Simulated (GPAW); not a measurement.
# GaSb: optical spectrum from first principles

Aim: the dielectric function of GaSb, and the optical constants that follow from it. The cell comes from an older database entry, whose edges can differ from later determinations, mostly by under a per cent.

Program: GPAW 26.7.0. Level of theory: DFT, PBE, plane-wave PAW (GPAW data sets), scalar-relativistic, RPA, optical limit. Results are calculated unless marked as measured.

The database entry behind the starting cell differs from later determinations by our own check (about 0.4 % long), so it need not match the best structure at ambient conditions.

### Step 1. Starting point

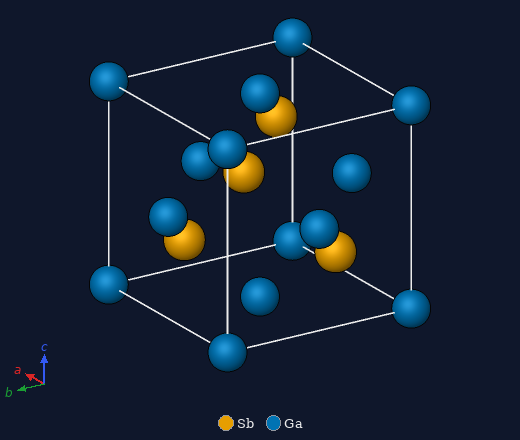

Start, viewed from a free direction; antimony orange, gallium blue. This picture shows the conventional cell, with its axes. Some periodic images of atoms are drawn too.

Structure file:

```
Sb Ga
1.0
     0.00000    3.05900    3.05900
     3.05900    0.00000    3.05900
     3.05900    3.05900    0.00000
Sb Ga
1 1
Direct
  0.75000 0.75000 0.75000
  0.00000 0.00000 0.00000
```

### Step 2. Ground state

The self-consistent density comes first; it also tells whether there is a gap, which decides the occupations and the need for a Drude term.

This step: DFT, PBE, plane-wave PAW (GPAW data sets), scalar-relativistic, ground state (GPAW 26.7.0).

Input file gs.py:

```python
from ase import Atoms
from ase.dft.bandgap import bandgap
from gpaw import GPAW, PW, FermiDirac

atoms = Atoms(['Sb', 'Ga'],
              cell=[[0.00000000, 3.05900000, 3.05900000],
                    [3.05900000, 0.00000000, 3.05900000],
                    [3.05900000, 3.05900000, 0.00000000]],
              scaled_positions=[[0.75000000, 0.75000000, 0.75000000],
                                [0.00000000, 0.00000000, 0.00000000]],
              pbc=[True, True, True])
atoms.calc = GPAW(mode=PW(450), xc='PBE', kpts={'size': (6, 6, 6), 'gamma': True},
                  occupations=FermiDirac(0.05), maxiter=150, txt='gs.txt')
print('energy (eV)', atoms.get_potential_energy())
print('Fermi level (eV)', atoms.calc.get_fermi_level())
print('valence electrons', atoms.calc.get_number_of_electrons())
print('gap (eV)', bandgap(atoms.calc, output=None)[0])
print('direct gap (eV)', bandgap(atoms.calc, direct=True, output=None)[0])
atoms.calc.write('gs.gpw')
```

On the command line:

```
OMP_NUM_THREADS=1 python gs.py
```

Numbers of over 12 decimals in the logs are rounded to 6 here.

The program printed:

```text
__  _  _
 | _ |_)|_||  |
 |__||  | ||/\| - 26.7.0

Versions:
  Python: 3.12.14
  ASE:    3.29.0
  Numpy:  2.5.5
  Scipy:  1.18.1
  Libxc:  7.0.0

Input parameters:
  mode=PW(ecut=450.000000),
  kpts=MonkhorstPack(size=(6, 6, 6), gamma=True),
  maxiter=150,
  occupations=Occupations(name='fermi-dirac', width=0.05, fixmagmom=False),
  xc=XC(name='PBE')

Diagonalizing LCAO Hamiltonian
Converting LCAO to pw mode

                     Sb

       Ga

Atoms  # Å, Bohr magnetons
|   | symbol |        x |        y |        z |    initial magnetic moments |
| 0 |     Sb | 4.588500 | 4.588500 | 4.588500 | ( 0.0000,  0.0000,  0.0000) |
| 1 |     Ga | 0.000000 | 0.000000 | 0.000000 | ( 0.0000,  0.0000,  0.0000) |

Unit cell  # Å
| periodic |        x |        y |        z |  lengths |    angles |
|      yes | 0.000000 | 3.059000 | 3.059000 | 4.326079 | 60.000000 |
|      yes | 3.059000 | 0.000000 | 3.059000 | 4.326079 | 60.000000 |
|      yes | 3.059000 | 3.059000 | 0.000000 | 4.326079 | 60.000000 |

Number of symmetries: 24
Symmetry operations  # r_c * U_cc + t_c -> r_c
|    | kind |            matrix            |
|  0 |  E   |  1, 0, 0,  0, 1, 0,  0, 0, 1 |
|  1 |  σ   |  1, 0, 0,  0, 0, 1,  0, 1, 0 |
|  2 |  σ   |  1, 0,-1,  0, 1,-1,  0, 0,-1 |
|  3 |  C3  |  1, 0,-1,  0, 0,-1,  0, 1,-1 |
|  4 |  C3  |  1,-1, 0,  0,-1, 1,  0,-1, 0 |
|  5 |  σ   |  1,-1, 0,  0,-1, 0,  0,-1, 1 |
|  6 |  σ   |  0, 1, 0,  1, 0, 0,  0, 0, 1 |
|  7 |  C3  |  0, 1, 0,  0, 0, 1,  1, 0, 0 |
|  8 |  C2  |  0, 1,-1,  1, 0,-1,  0, 0,-1 |
|  9 |  S4  |  0, 1,-1,  0, 0,-1,  1, 0,-1 |
| 10 |  C3  |  0, 0, 1,  1, 0, 0,  0, 1, 0 |
| 11 |  σ   |  0, 0, 1,  0, 1, 0,  1, 0, 0 |
| 12 |  S4  |  0, 0,-1,  1, 0,-1,  0, 1,-1 |
| 13 |  C3  |  0, 0,-1,  0, 1,-1,  1, 0,-1 |
| 14 |  S4  |  0,-1, 1,  1,-1, 0,  0,-1, 0 |
| 15 |  C2  |  0,-1, 1,  0,-1, 0,  1,-1, 0 |
| 16 |  C3  |  0,-1, 0,  1,-1, 0,  0,-1, 1 |
| 17 |  S4  |  0,-1, 0,  0,-1, 1,  1,-1, 0 |
| 18 |  S4  | -1, 1, 0, -1, 0, 1, -1, 0, 0 |
| 19 |  C3  | -1, 1, 0, -1, 0, 0, -1, 0, 1 |
| 20 |  C3  | -1, 0, 1, -1, 1, 0, -1, 0, 0 |
| 21 |  S4  | -1, 0, 1, -1, 0, 0, -1, 1, 0 |
| 22 |  σ   | -1, 0, 0, -1, 1, 0, -1, 0, 1 |
| 23 |  C2  | -1, 0, 0, -1, 0, 1, -1, 1, 0 |

BZ-sampling:
  Number of BZ points: 216
  Number of IBZ points: 16

  Monkhorst-Pack size: [6, 6, 6]
  Monkhorst-Pack shift: [0.083333, 0.083333, 0.083333]

K-points  # in reciprocal-cell coordinates
|     |                                coordinates |     weight |
|   0 | (  0.00000000,   0.00000000,   0.00000000) | 0.00462963 |
|   1 | (  0.16666667,   0.16666667,   0.00000000) | 0.02777778 |
|   2 | (  0.16666667,   0.16666667,   0.16666667) | 0.03703704 |
|   3 | (  0.33333333,   0.16666667,   0.16666667) | 0.05555556 |
|   4 | (  0.33333333,   0.33333333,  -0.33333333) | 0.05555556 |
|   5 | (  0.33333333,   0.33333333,   0.00000000) | 0.02777778 |
|   6 | (  0.33333333,   0.33333333,   0.16666667) | 0.11111111 |
|   7 | (  0.33333333,   0.33333333,   0.33333333) | 0.03703704 |
|   8 | (  0.50000000,   0.33333333,  -0.33333333) | 0.11111111 |
|   9 | (  0.50000000,   0.33333333,  -0.16666667) | 0.05555556 |
| ... |                                            |            |
|  15 | (  0.50000000,   0.50000000,   0.50000000) | 0.01851852 |

Plane wave coefficients: 1258
Cutoff: 450.000000 eV

Spin-components: 1 (collinear spins)
Bands:           13
Projectors:      11
Spin-degeneracy: 2
Datatype:        complex128

Parallelization:
  kpt:    1
  domain: 1
  band:   1

Density:
  Valence electrons: 18.0
  Components: 1
  Grid points: [24 24 24]
  Charge: 0.0  # |e|

Potential:
  Grid points: [24 24 24]

species:
  Sb:
    name:    Antimony
    id:
    Z:       51.0
    valence: 15
    core:    36
    charge:  0.0  # [|e|]
    compensation charges:
      type: gauss
      rc: 0.36  # [Å]
      lmax: 2
    cutoffs:
      filter: 2.23  # [Å]
      core: 2.23  # [Å]
    projectors
    | kind |    occ | energy [eV] | rcut [Å] |
    |   5s |  2.000 |     -12.815 |    1.154 |
    |   5p |  3.000 |      -4.830 |    1.233 |
    |   4d | 10.000 |     -33.514 |    1.196 |
    |    s |        |      14.396 |    1.154 |
    |    p |        |      22.381 |    1.233 |
    |    d |        |      -6.303 |    1.196 |

    Using partial waves for Sb as LCAO basis

  Ga:
    name:    Gallium
    id:
    Z:       31.0
    valence: 3
    core:    28
    charge:  0.0  # [|e|]
    compensation charges:
      type: gauss
      rc: 0.37  # [Å]
      lmax: 2
    cutoffs:
      filter: 2.06  # [Å]
      core: 4.17  # [Å]
    projectors
    | kind |    occ | energy [eV] | rcut [Å] |
    |   4s |  2.000 |      -8.945 |    1.164 |
    |   4p |  1.000 |      -2.580 |    1.164 |
    |    s |        |      18.266 |    1.164 |
    |    p |        |      24.631 |    1.164 |
    |    d |        |       0.000 |    1.164 |

    Using partial waves for Ga as LCAO basis

Reference energy: -229166.229777  # eV

eigensolver:
  PPCG
  Converge bands: occupied
  niter=2

density mixing:
  MSR1-Mixer
  Pratt-step length: 0.05
  Maximum mixing coefficient: 0.75
  Old densities: 10
  SVD Regularization: 0.005
  Good broyden scale: 1.0
  Trust region scale: 1.0
  Backstep threshold: 4.0
  History deletion threshold: 6.0
  Fourier metric: weight=20.0, sigma=0.015

occupation numbers:
  Fermi-Dirac:
    width: 0.0500  # eV

poisson solver:
  ecut: 3600.000000  # eV

xc functional:
  name: PBE with 2 nearest neighbor stencil

convergence criteria:
- Maximum [total energy] change in last 3 cyles: 0.0005 eV / valence electron
- Maximum integral of absolute [dens]ity change: 0.0001 electrons / valence electron
- Maximum integral of absolute [eigenst]ate change: 4e-08 eV^2 / valence electron
maximum number of iterations: 150

SCF iterations
|iter     |      energy | eigst |  dens |
|iter:   1||   -7.591649 | +0.25 |       |
|iter:   2||   -7.595449 | -2.07 | -1.28 |
|iter:   3||   -7.575909 | -2.48 | -1.31 |
|iter:   4||   -7.578590 | -3.10 | -1.85 |
|iter:   5||   -7.579212c| -3.97 | -2.54 |
|iter:   6||   -7.579274c| -4.98 | -3.09 |
|iter:   7||   -7.579274c| -6.17 | -4.09c|
|iter:   8||   -7.579275c| -6.99 | -4.50c|
|iter:   9||   -7.579275c| -8.22c| -5.14c|

Converged in 9 steps
SCF loop duration: 5.028 s (0.559 s/step)
Energy contributions relative to reference atoms: (reference = -229166.229777)

Energy contributions:
  Kinetic:          13.156091
  Coulomb:         -11.548178
  Zero:              0.211370
  External:          0.000000
  Xc:               -9.398084
  Entropy:          -0.000946
  Spinorbit:         0.000000
  ----------------------------
  Free energy:      -7.579748
  Extrapolated:     -7.579275

dipole moment: (-11.037034, -11.037034, -11.037034)  # |e|*Ang

Fermi level: 4.971
Eigenvalues  # (at kpt = [0.000, 0.000, 0.000])
| band index |      eig [eV] | occ [0-2] |
|          0 |       -23.849 |     2.000 |
|          1 |       -23.849 |     2.000 |
|          2 |       -23.849 |     2.000 |
|          3 |       -23.833 |     2.000 |
|          4 |       -23.833 |     2.000 |
|          5 |        -6.556 |     2.000 |
|          6 |         4.887 |     1.683 |
|          7 |         4.887 |     1.683 |
|          8 |         4.887 |     1.683 |
|          9 |         4.976 |     0.948 |
|         10 |         7.701 |     0.000 |
|         11 |         7.701 |     0.000 |
|         12 |         7.701 |     0.000 |

Gap: 0.089 eV
Transition (v -> c):
  (s=0, k=0, n=8, [0.00, 0.00, 0.00]) -> (s=0, k=0, n=9, [0.00, 0.00, 0.00])
No difference between direct/indirect transitions

--- standard output ---
energy (eV) -7.579275
Fermi level (eV) 4.970558
valence electrons 18.0
gap (eV) 0.088631
direct gap (eV) 0.088631
```

It took 6.3 s on 1 thread of Arm Neoverse V2, shared host; peak memory 0.14 GiB.

This step gave:

- energy: -7.579 eV
- Fermi energy: 4.971 eV
- electrons: 18

The gap, 0.09 eV, is so small that the occupations stay smeared, and the carriers that the smearing makes get a Drude term.

### Step 3. Bands for the response

The response needs many more empty bands than the density does.

This step: DFT, PBE, plane-wave PAW (GPAW data sets), scalar-relativistic, bands at fixed density (GPAW 26.7.0).

Input file nscf.py:

```python
from ase.dft.bandgap import bandgap
from gpaw import GPAW, FermiDirac

calc = GPAW('gs.gpw').fixed_density(kpts={'size': (12, 12, 12), 'gamma': True}, nbands=27, convergence={'bands': 21},
                                    occupations=FermiDirac(0.05), txt='nscf.txt')
print('gap (eV)', bandgap(calc, output=None)[0])
print('direct gap (eV)', bandgap(calc, direct=True, output=None)[0])
calc.write('full.gpw', mode='all')
```

On the command line:

```
OMP_NUM_THREADS=1 python nscf.py
```

The program printed:

```text
Diagonalizing LCAO Hamiltonian
Converting LCAO to pw mode
convergence criteria:
- Maximum integral of absolute [eigenst]ate change: 4e-08 eV^2 / valence electron
maximum number of iterations: 150

SCF iterations
|iter     |      energy | eigst |  dens |
|iter:   1||             | +2.56 |       |
|iter:   2||             | +1.09 |       |
|iter:   3||             | -0.24 |       |
|iter:   4||             | -1.96 |       |
|iter:   5||             | -3.19 |       |
|iter:   6||             | -4.75 |       |
|iter:   7||             | -5.94 |       |
|iter:   8||             | -7.25 |       |
|iter:   9||             | -7.81c|       |
SCF steps: 9
  __  _  _
 | _ |_)|_||  |
 |__||  | ||/\| - 26.7.0

Versions:
  Python: 3.12.14
  ASE:    3.29.0
  Numpy:  2.5.5
  Scipy:  1.18.1
  Libxc:  7.0.0

Input parameters:
  mode=PW(ecut=450.000000),
  convergence={'bands': 21},
  gpts=array([24, 24, 24]),
  kpts=MonkhorstPack(size=(12, 12, 12), gamma=True),
  maxiter=150,
  nbands=27,
  occupations=Occupations(name='fermi-dirac', width=0.05, fixmagmom=False),
  parallel={},
  xc=XC(name='PBE')

--- standard output ---
gap (eV) 0.088631
direct gap (eV) 0.088631
```

Wall time 39 s (1 thread); peak memory 0.2 GiB.

### Step 4. Dielectric function, RPA

Local fields let the induced charge screen the field inside the cell, which as a rule lowers ε, most along directions where the density is uneven.

This step: DFT, PBE, plane-wave PAW (GPAW data sets), scalar-relativistic, RPA, optical limit (GPAW 26.7.0).

Input file df.py:

```python
from gpaw.response.df import DielectricFunction

df = DielectricFunction('full.gpw', frequencies={'type': 'nonlinear', 'domega0': 0.03, 'omega2': 8},
                        ecut=50,
                        eta=0.2,
                        nbands=21,
                        rate=0.1,
                        txt='df.txt')
for direction in ['x']:
    df.get_dielectric_function(xc='RPA', direction=direction, filename=f'df_{direction}.csv')
```

On the command line:

```
OMP_NUM_THREADS=1 python df.py
```

The program printed:

```text
Using integrator: PointIntegrator
NonLinearFrequencyDescriptor(from 0.000 to 50.231 eV, 466 points)
Nonperiodic BCs:  [False False False]
Using integrator: PointIntegrator
NonLinearFrequencyDescriptor(from 0.000 to 50.231 eV, 466 points)
Nonperiodic BCs:  [False False False]
Using integrator: PointIntegrator

Calculating chi0 body with:
    Ground state adapter containing:
    Number of spins: 1
    Number of kpoints: 1728
    Number of irreducible kpoints: 72
    Number of completely occupied states: 6
    Number of partially occupied states: 10

    Linear response parametrization:
    q_c: [0.0, 0.0, 0.0]
    Number of frequency points: 466
    Planewave cutoff: 50.0
    Number of bands: 21
    Number of planewaves: 59
    Broadening (eta): 0.2

Integrating chi0 body.

Symmetries of q_c:
    Direct symmetries (Uq -> q): 24
    Indirect symmetries (TUq -> q): 24
In total 48 allowed symmetries.

72 groups of equivalent kpoints. 95.833333% reduction.

Integral kind: spectral function

Calculating chi0 optical extensions with:
    Ground state adapter containing:
    Number of spins: 1
    Number of kpoints: 1728
    Number of irreducible kpoints: 72
    Number of completely occupied states: 6
    Number of partially occupied states: 10

    Linear response parametrization:
    Number of frequency points: 466
    Planewave cutoff: 50.0
    Number of bands: 21
    Number of planewaves: 59
    Broadening (eta): 0.2
Integrating chi0 head and wings.

Symmetries of q_c:
    Direct symmetries (Uq -> q): 24
    Indirect symmetries (TUq -> q): 24
In total 48 allowed symmetries.

72 groups of equivalent kpoints. 95.833333% reduction.

Integral kind: spectral function wings

Calculating drude chi0 with:
    Number of frequency points:466
    Plasma frequency decay rate: 0.1 eV

    Ground state adapter containing:
    Number of spins: 1
    Number of kpoints: 1728
    Number of irreducible kpoints: 72
    Number of completely occupied states: 6
    Number of partially occupied states: 10

Symmetries of q_c:
    Direct symmetries (Uq -> q): 24
    Indirect symmetries (TUq -> q): 24
In total 48 allowed symmetries.

72 groups of equivalent kpoints. 95.833333% reduction.

Integral kind: intraband
Plasma frequency:
[[0.21+0.j 0.  -0.j 0.  -0.j]
 [0.  +0.j 0.21+0.j 0.  -0.j]
 [0.  -0.j 0.  -0.j 0.21+0.j]]
```

The job ended after 10 s (1 thread; peak memory 0.3 GiB).

Some rows of df_x.csv (energy; Re and Im without local fields; Re and Im with them):

```text
0.000000, 64.021827, 0.000000, 62.135556, 0.000000
0.460735, 13.949163, 7.058059, 12.070894, 6.967648
0.943989, 20.495504, 6.147884, 18.334616, 5.756359
1.451455, 20.929259, 15.352333, 18.801142, 14.009565
1.984998, 12.214822, 12.905870, 10.262685, 11.665087
2.546682, 10.396454, 13.647826, 8.576726, 11.812351
3.138794, 9.708247, 19.990060, 8.747929, 16.070045
3.763875, -1.638699, 18.399930, -0.009137, 15.820627
4.424758, -6.414383, 12.301292, -5.072413, 11.699778
5.124608, -5.821242, 7.600322, -4.730685, 7.153749
5.866977, -5.612330, 5.762376, -4.274167, 6.001258
6.655862, -3.449354, 2.931034, -3.011352, 2.816069
7.495775, -2.566803, 2.520307, -2.015023, 2.314998
8.391833, -2.310059, 1.668282, -1.822800, 1.766031
9.349861, -1.782519, 1.273272, -1.339128, 1.411554
10.376517, -1.126879, 0.789721, -0.921322, 0.840470
11.479449, -0.746956, 0.590222, -0.537201, 0.592663
12.667487, -0.503577, 0.370223, -0.334979, 0.500140
13.950874, -0.218139, 0.289128, -0.066608, 0.366213
```

The Im ε, E ∥ x has structure finer than the step of the table below, so its rows give means over 0.5 eV, whole bins alone (the curve runs from 0.305 to 14.2 eV). Peaks (eV: height): 1.56: 16.2, 3.55: 17.8.

Sum at mesh points, not converged in k. The Im ε, E ∥ x by photon energy; means over each step:

```csv
photon energy (eV),"Im ε, E ∥ x"
1.0,6.22
1.5,13.3
2.0,11.9
2.5,11.8
3.0,14.2
3.5,17.3
4.0,15.1
4.5,11.1
5.0,7.86
5.5,5.96
6.0,5.01
6.5,3.01
7.0,2.48
7.5,2.24
8.0,2.02
8.5,1.62
9.0,1.35
9.5,1.25
10.0,0.934
10.5,0.822
11.0,0.684
11.5,0.597
12.0,0.562
12.5,0.527
13.0,0.418
13.5,0.379
```

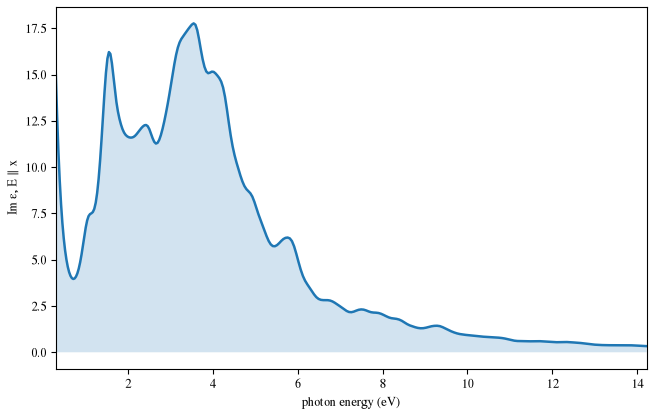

Im ε, E ∥ x, plotted against photon energy.

Values under 1 per cm are given as 1; sum at mesh points, not converged in k. Table of absorption coefficient, E ∥ x by photon energy:

```csv
photon energy (eV),"absorption coefficient, E ∥ x (1/cm)"
1.01,79289
1.99,3.3e5
3.02,6.0e5
3.98,1.1e6
4.98,1.3e6
6.02,1.5e6
6.99,1.3e6
8.03,1.3e6
9.02,1.1e6
10.03,1.1e6
11.03,1.1e6
12.02,9.1e5
13.00,8.1e5
14.04,6.5e5
```

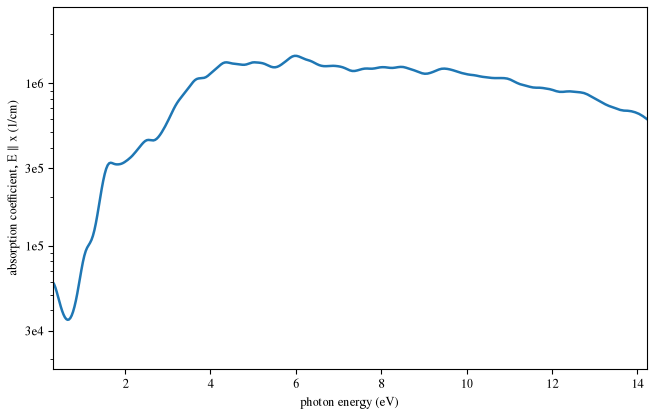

Absorption coefficient, E ∥ x, plotted against photon energy.

The reflectivity at normal incidence, E ∥ x has structure finer than the step of the table below, so its rows give means over 1 eV, whole bins alone (the curve runs from 0.305 to 14.2 eV). Peaks (eV: height): 1.5: 45.8, 4.4: 55.6, 6.1: 60.3, 8.6: 51.8, 9.8: 51.0.

Sum at mesh points, not converged in k. Table of reflectivity at normal incidence, E ∥ x by photon energy; means over each step:

```csv
photon energy (eV),"reflectivity at normal incidence, E ∥ x (%)"
1,39.8
2,40.9
3,42.8
4,51.6
5,54.0
6,55.9
7,53.1
8,48.7
9,47.8
10,49.0
11,46.0
12,38.7
13,36.1
```

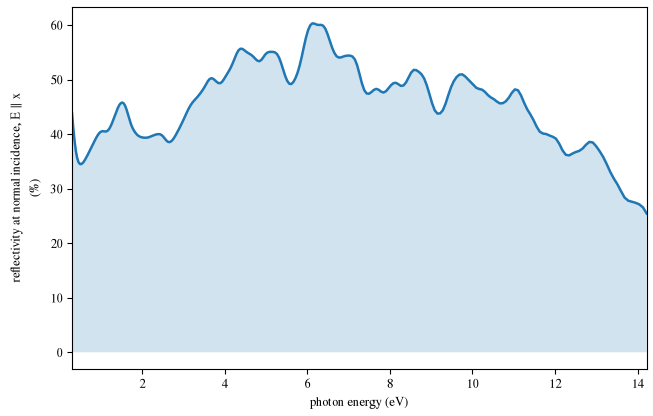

Reflectivity at normal incidence, E ∥ x against photon energy.

Sum at mesh points, not converged in k. The loss function −Im 1/ε at q → 0, E ∥ x by energy loss; read off at these points:

```csv
energy loss (eV),"loss function −Im 1/ε at q → 0, E ∥ x"
1,0.0173
2,0.0483
3,0.0472
4,0.0658
5,0.0924
6,0.104
7,0.182
8,0.255
9,0.383
10,0.453
11,0.640
12,1.14
13,1.73
14,2.70
```

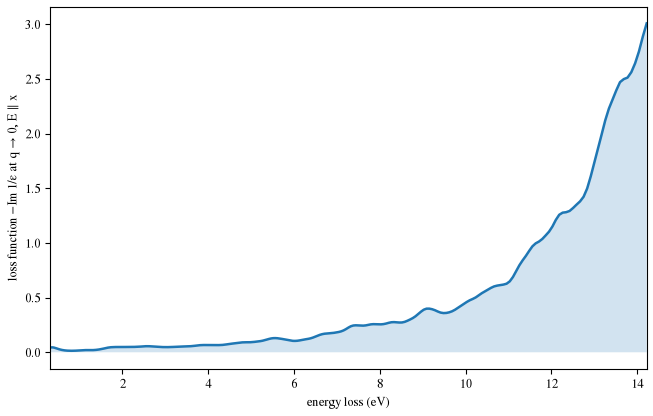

Loss function −Im 1/ε at q → 0, E ∥ x, plotted against energy loss.

The Im ε, E ∥ x has structure finer than the step of the table below, so its rows give means over 1 eV, whole bins alone (the curve runs from 0.305 to 14.2 eV). Peaks (eV: height): without local fields 1.6: 17.5, 3.5: 21.4; with local fields 1.6: 16.2, 3.6: 17.8.

Sum at mesh points, not converged in k. Im ε, E ∥ x against photon energy; means over each step:

```csv
photon energy (eV),without local fields,with local fields
1,7.64,7.11
2,14.2,12.8
3,17.4,14.3
4,16.9,15.0
5,8.50,7.86
6,4.80,4.81
7,2.65,2.50
8,2.04,2.01
9,1.33,1.39
10,0.858,0.961
11,0.649,0.692
12,0.507,0.566
13,0.345,0.431
```

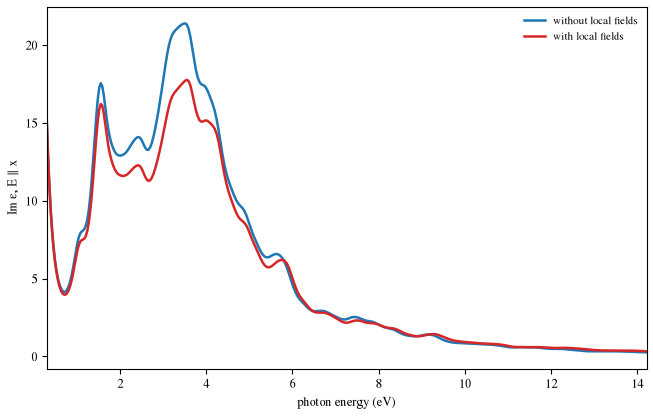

Im ε, E ∥ x, plotted against photon energy.

Optical constants at common wavelengths, from n + ik = √ε:

```csv
wavelength (nm),n,k,R (%),1/α
1064,4.33,0.871,40.6,97 nm
633,3.59,1.631,39.5,31 nm
450,3.51,1.646,39.1,22 nm
405,3.71,2.034,43.6,16 nm
308,2.65,2.853,50.6,8.6 nm
248,1.51,2.651,54.7,7.4 nm
193,0.73,2.059,59.5,7.5 nm
```

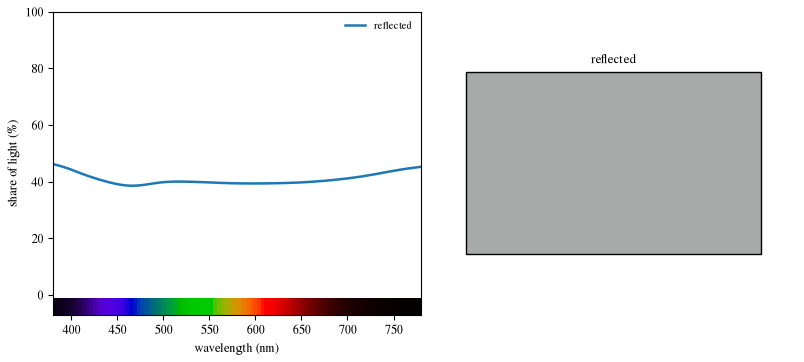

Light reflected across the visible range, with the colour that it makes of daylight (sRGB).

In reflection the computed colour is grey: x = 0.312, y = 0.330, luminous reflectivity 40 %.

### Step 5. Results

In words: At this level (PBE, RPA) GaSb is a semimetal or has a tiny gap, with few carriers whose number hangs on mesh and smearing,. The mesh is too coarse to trust the carriers' weight, the reflectivity or the colour to better than tens of per cent. In reflection the computed colour is grey: x = 0.312, y = 0.330, luminous reflectivity 40 %. The carriers' damping of 0.1 eV is typed, not computed; it shapes the response at the lowest energies. Spin-orbit coupling is left out although heavy atoms are present. The curves end at 14 eV, about where the summed bands run out. The gap is so small that the smearing puts carriers across it; at a true gap they would be absent, and excitons are missing too. GPAW's carrier term has the form −ωp²/(ω + i·rate)², which damps like twice the rate and fails at low energy, so the curves leave the lowest energies out. The sum runs over mesh points 0.15 Å⁻¹ apart with no interpolation, so peaks are partly noise of the mesh, and the Drude plasma energy, a sum over the Fermi surface, isn't converged.

[Machine, clock and banner lines and Python warnings are left out of the logs.]

[Logs are printed without paths, hosts, clocks, repeated set-up lines and the standing remarks that a program may print on its own settings, such as how far it seeks lower states.]

[Hosts, paths, dates, database ids (printed as entryN), source tags and the programs' standing remarks are cut or masked in the printed files.]
